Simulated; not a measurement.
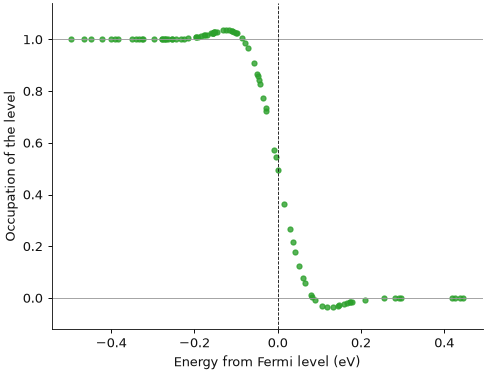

Occupations of the one-electron levels of the k mesh against their energy, from a run on CsO$_{2}$, space group Cmmm (No. 65), 3 atoms in the cell, with the program.

Question: Name the smearing function and its width.

Answer: Methfessel-Paxton smearing with a width of 0.1 eV. The occupations overshoot on both sides, up to 1.035 below the Fermi level and down to −0.035 above it; for the first-order scheme these extremes (±0.035) lie 1.22 widths, here 0.12 eV, from the Fermi level.

Run time: the run behind this (3 atoms in its input) needed 48 s on one thread of Arm Neoverse V1. The host was shared, so the time is rough. The program was a development build.
